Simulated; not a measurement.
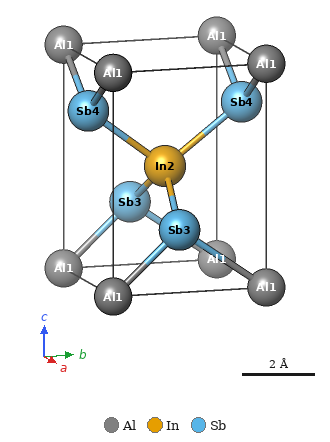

**Figure 1.** The input geometry (ball-and-stick view of the cell of the calculation, seen slightly off an axis; atoms are numbered from 1 in the order of the input). An atom can appear more than once, as a periodic image. Near neighbours in the periodic cell (some may lie outside the picture): Al has 4 Sb at 2.64 to 3.11 Å; In has 4 Sb at 2.66 to 2.82 Å; Sb has 2 Al at 2.64 to 3.11 Å and 2 In at 2.66 to 2.82 Å.

# AlInSb₂: single-point calculation

System: AlInSb₂ (4 atoms in the cell).
Method: DFT r2SCAN, scalar-relativistic, plane waves, PAW, no spin polarisation.

The structure derives from a Materials Project entry. It belongs to a series of runs on one base structure; here: atom 3 (Sb) moved by (-0.300, +0.300) A along y and z. Figures and captions count atoms from 1; the log counts them from 0 in places.

**The program's output**
```
Engine: dft, aarch64-unknown-linux-gnu
Pseudopotentials: kind: paw
Pseudopotential: Al, paw, valence charge 3, recommended cutoff 500 eV (meta_gga), Al.paw
Pseudopotential: In, paw, valence charge 13, recommended cutoff 500 eV (meta_gga), In.paw
Pseudopotential: Sb, paw, valence charge 15, recommended cutoff 500 eV (meta_gga), Sb.paw
Functional definition: r2SCAN
  parameter k0 = 0.174
  parameter k1 = 0.065
  parameter a1 = 4.9479
  exchange = r2scan_x(k0 = k0, k1 = k1, a1 = a1)
  correlation = r2scan_c
Crystal: 4 atoms, lattice volume = 128.627 Å³
Basis set: ecut = 500 eV, 3299 PW (Γ), exchange–correlation on 144×144×192 points (64 copies of the dense FFT grid, shifted against one another)
Bands: 28, of which v1, the nominal top of the filled ones, is band 23 counted from 1 (22 counted from 0)
Symmetry: 2 space group operations
Space group: Pm (ITA 6), of the structure as read, at distance tolerance 5.0e-5 Å
k-points: 56 of 144 (time reversal used)
Non-local potential: Al, projectors of the file, l = 0: 2, l = 1: 2, l = 2: 1
Non-local potential: In, projectors of the file, l = 0: 2, l = 1: 2, l = 2: 2, l = 3: 2
Non-local potential: Sb, projectors of the file, l = 0: 2, l = 1: 2, l = 2: 2, l = 3: 2
PAW form: soft (Blöchl's): semilocal exchange-correlation on the pseudo side does not see the compensation charge
PAW frozen core: Al, regenerated for the run's functional (the file was generated under x = pbe(κ = 0.804, μ = 0.2195149727645171), c = pbe(β = 0.06672455060314922))
PAW frozen core: In, regenerated for the run's functional (the file was generated under x = pbe(κ = 0.804, μ = 0.2195149727645171), c = pbe(β = 0.06672455060314922))
PAW frozen core: Sb, regenerated for the run's functional (the file was generated under x = pbe(κ = 0.804, μ = 0.2195149727645171), c = pbe(β = 0.06672455060314922))
PAW one-centre angular grid: Al, 302 points (default); XC on 160 Gauss nodes
PAW one-centre angular grid: In, 590 points (default); XC on 289 of its mesh's 2783 points in the sphere
PAW one-centre angular grid: Sb, 590 points (default); XC on 160 Gauss nodes
Initial density: superposition of atomic densities (neutral atoms: chi_scale 0, normalization atom), corrected by the library's trained network
Initial wavefunctions: pseudopotential atomic-orbital guess
Functional: x = r2scan, c = r2scan; τ floored in thin density (d = 2e-4 eV/Å³)
SCF iter   1: F=—  HF=-19150.917904 eV  |F-HF|=—  |Δ(HF+E_count)|=         —  Δρ=5.15e-3  dr2=2.46e-2  dr2_τ=1.37e-2  ethr=1.77e-3  ⟨swp⟩=8.0  Hψ=7973  notcnv=0
preconditioner: auto → Resta (q_TF=auto, 2.299 Å⁻¹)  ε∞=2.9  [insulator: Δε(μ)=0.481 eV  Ē_g=12.031 eV  σ=0.050 eV  W_gap=1.00  n_scr=28 (ndim 8)  ℏωp=16.7 eV  f_vac=0.056  D(μ)=0.00/eV (n_scr^D=0)  ε∞_Penn≈2.9]
SCF iter   2: F=—  HF=-19150.938499 eV  |F-HF|=—  |Δ(HF+E_count)|=   2.06e-2  Δρ=2.29e-3  dr2=5.77e-3  dr2_τ=8.44e-5  ethr=5.34e-5  ⟨swp⟩=2.0  Hψ=2970  notcnv=0  defer=54
SCF iter   3: F=—  HF=-19150.938065 eV  |F-HF|=—  |Δ(HF+E_count)|=   4.34e-4  Δρ=6.17e-4  dr2=4.40e-4  dr2_τ=1.03e-5  ethr=1.25e-5  ⟨swp⟩=2.0  Hψ=1821  notcnv=0  defer=54
SCF iter   4: F=—  HF=-19150.938096 eV  |F-HF|=—  |Δ(HF+E_count)|=   3.04e-5  Δρ=1.01e-4  dr2=1.98e-5  dr2_τ=5.50e-7  ethr=9.57e-7  ⟨swp⟩=2.0  Hψ=1956  notcnv=0  defer=54
SCF iter   5: F=—  HF=-19150.938107 eV  |F-HF|=—  |Δ(HF+E_count)|=   1.17e-5  Δρ=3.02e-5  dr2=1.71e-6  dr2_τ=2.76e-8  ethr=4.31e-8  ⟨swp⟩=2.0  Hψ=1962  notcnv=0  defer=54
SCF iter   6: F=-19150.938108 eV  HF=-19150.938108 eV  |F-HF|=3.96e-8  |Δ(HF+E_count)|=   6.92e-7  Δρ=8.53e-6  dr2=9.01e-8  dr2_τ=1.79e-9  ethr=2.17e-10  ⟨swp⟩=13.1  Hψ=12955  notcnv=0
SCF 1 converged in 6 iterations: F = -19150.938108 eV  dr2 = 9.01e-8
  greatest PAW one-centre occupation: 0.993 electrons in one spin orbital (limit 2), on the Sb atom at site 2 (counted from 0), in its partial waves of l = 2
```

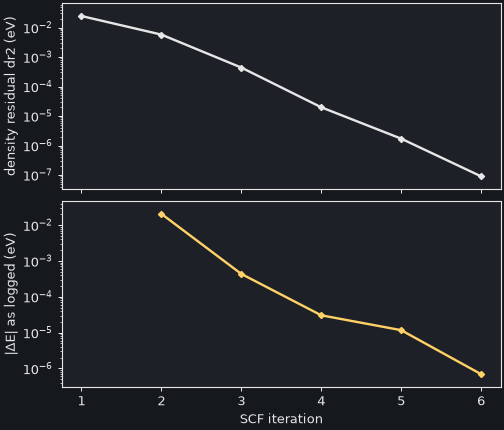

**Figure 2.** Convergence of the self-consistent field: density residual dr2 and size of the energy change against the SCF iteration. The residual falls at every step.

```
SCF converged after 6 iterations
Free energy (F): -19150.938108 eV
Harris-Foulkes:  -19150.938108 eV  (|F-HF|=3.96e-8)
Internal energy: -19150.938108 eV  (E = F + TS)
E sigma→0 (E₀):  -19150.938108 eV
Fermi energy:    7.113086 eV
--- Per-component energies (eV) ---
  E_band       = -509.354481
  E_kinetic    = 678.710284
  E_local      = -5441.443316  (includes V_loc(G=0)·N_el)
  E_nonlocal   = 1105.651163
  E_hartree    = 2401.567514
  E_xc         = -491.109034
  E_vxc        = -341.538191  (∫ρ·V_xc dr)
  E_paw        = -13864.796506  (= ΣΔE_a)
  E_vpaw       = -1336.264486  (= ΣTr[D̂ρ^β])
  E_aug_tail   = 0.000006  (compensation charges beyond the density's cutoff)
  E_vtau       = 22.389262  (kinetic-family band-sum trace: ∫τ·v_τ [+ j·A + Jᵃ·Aᵃ] dr)
  E_ewald      = -3541.435732
  E_core_change = 1.917512  (= ΣΔE_core)
  E_smearing   = -0.000000  (= −TS)
  E_closure    = -0.000000  (closes the sum)
  Σ components = -19150.938108   (vs F -19150.938108, Δ=0.00e0)
--- Forces (eV/Å), atoms counted from 1 ---
  atom   1  Al     0.00000000    -0.97585679     0.51350554
  atom   2  In     0.00000000     0.13415724     1.04861227
  atom   3  Sb     0.00000000     0.96192764    -1.99515448
  atom   4  Sb     0.00000000    -0.12020328     0.43304512
  max |Σ_I F_I| component: 2.48e-5 eV/Å
--- Stress (GPa, compression-positive) ---
        3.606924       0.000000       0.000000
        0.000000      -0.718481       1.195385
        0.000000       1.195383       1.027904
  P = ⅓ Tr σ = 1.3054 GPa (13.054 kbar)
--- Band table (eV; the first three rows and the last of 56) ---
  k-point 0: bands = ["-22.6937", "-22.6899", "-22.6636", "-22.6557", "-22.6505", "-22.6363", "-22.6304", "-22.6275", "-22.6195", "-22.6119", "-8.7841", "-8.7052", "-8.6488", "-8.6016", "-8.5886", "-4.6442", "-2.5641", "0.6406", "3.9776", "4.3549", "6.0983", "6.2123", "6.8585", "7.3827", "7.7367", "8.3946", "9.4995", "9.8549"]
  k-point 1: bands = ["-22.6937", "-22.6899", "-22.6636", "-22.6558", "-22.6505", "-22.6363", "-22.6301", "-22.6277", "-22.6196", "-22.6119", "-8.7848", "-8.7053", "-8.6490", "-8.6013", "-8.5886", "-4.4613", "-3.0361", "1.3898", "4.1825", "4.5051", "4.8750", "5.6189", "6.1745", "7.8600", "8.5894", "8.7198", "9.3322", "10.6002"]
  k-point 2: bands = ["-22.6936", "-22.6899", "-22.6635", "-22.6558", "-22.6505", "-22.6363", "-22.6299", "-22.6280", "-22.6196", "-22.6119", "-8.7855", "-8.7055", "-8.6492", "-8.6009", "-8.5886", "-4.1024", "-3.6192", "2.7798", "3.1471", "4.6424", "4.9386", "5.0260", "5.4859", "8.1668", "8.3533", "9.4047", "9.5379", "12.0920"]
  k-point 55: bands = ["-22.6961", "-22.6873", "-22.6621", "-22.6569", "-22.6474", "-22.6343", "-22.6304", "-22.6298", "-22.6201", "-22.6088", "-8.7653", "-8.7001", "-8.6545", "-8.6122", "-8.5850", "-2.5591", "-2.5463", "0.3749", "1.1184", "3.3106", "3.4299", "3.8269", "3.8639", "9.9256", "10.2773", "10.5106", "11.0894", "11.2420"]
```

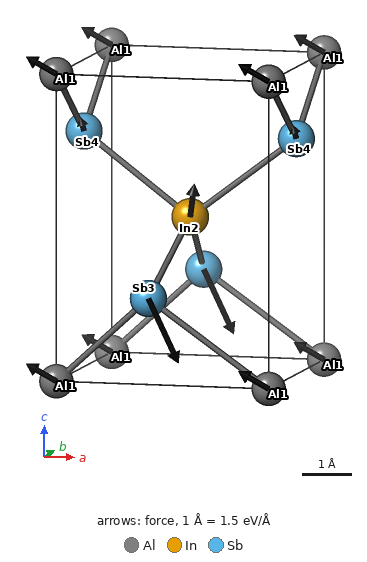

**Figure 3.** Forces on the atoms as black arrows (ball-and-stick view of the cell of the calculation, set on other vectors, seen slightly off an axis; atoms are numbered from 1 in the order of the input). The largest act on Sb3 (2.21 eV/Å); Al1 (1.10 eV/Å); In2 (1.06 eV/Å). The geometry is not a stationary point of this energy.

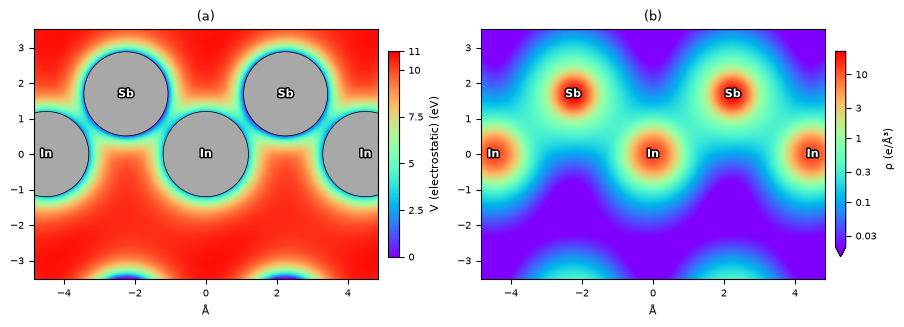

**Figure 4.** (a) electrostatic potential (local pseudopotential plus Hartree) felt by an electron; (b) valence charge density (pseudo) on the (010) plane of the conventional cell. Grey discs, where drawn, cover atomic cores. In–Sb (2.82 Å): the density is about 0.36 e/Å³ at the midpoint. Away from the nuclei the density in this plane falls to 0.01 e/Å³ at its lowest. Outside the cores the potential energy rises away from the atoms and is highest about 2.6 Å from the nearest atoms; outside the discs it spans about 10 eV, and its zero is arbitrary. Core electrons are frozen (PAW), so the fields are smoothed inside the atomic spheres.

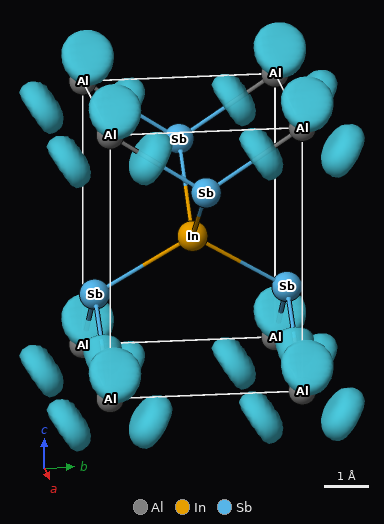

**Figure 5.** Isosurface of the electron localisation function at 0.8 (cyan), seen at an oblique angle. Core shells and regions of very low density are left out. Sticks mark near contacts. The outline is the cell set on symmetry axes. Along the contacts the grid gives the following. Al–Sb (2.64 Å): the ELF peaks at about 0.90 between the atoms, which marks a shared electron pair. In–Sb (2.66 Å): the ELF is about 0.60 at the midpoint.

This output came from the following input.

**Input file**
```yaml
crystal:
  lattice:
    - [4.4978524244, 0.0, 0.0]
    - [0.0, 4.4978524244, 0.0]
    - [0.0, 0.0, 6.3580304313]
  atoms:
    - { symbol: Al, position: [0.0, 0.0, 0.0] }
    - { symbol: In, position: [0.5, 0.5, 0.5] }
    - { symbol: Sb, position: [0.0, 0.4333015022, 0.2802161983] }
    - { symbol: Sb, position: [0.5, 0.0, 0.7669682251] }
basis:
  ecutwfc: 500
kpoints:
  mp_grid: { grid: [6, 6, 4] }
hamiltonian:
  xc: r2scan
scf:
  occupations: { method: gaussian, width: 0.05 }
output:
  forces: true
  stress: true
  eigenvalues: true
  write_density: true
  write_potential: true
  elf: true
  volumetric_format: npy
```

Launch command:
```bash
dft run input.yaml --threads 2 --pin off --max-ram 5120MiB --backend cpu --events-out ev --progress --plain --runs-dir out
```

**Summary**

```tsv
quantity	value
outcome	converged
space group (tolerance 0.01 Å)	Pm (6)
electrons treated	46
free energy	−19150.9381 eV
Fermi energy	7.113 eV
gap on the k-point mesh	0.51 eV
pressure	1.31 GPa
largest force (length of the vector)	2.215 eV/Å
hardware	2 threads of Arm Neoverse V1, 24 GiB of memory available, shared host
wall time	30 s (CPU time 60 s)
peak memory	0.67 GiB
```
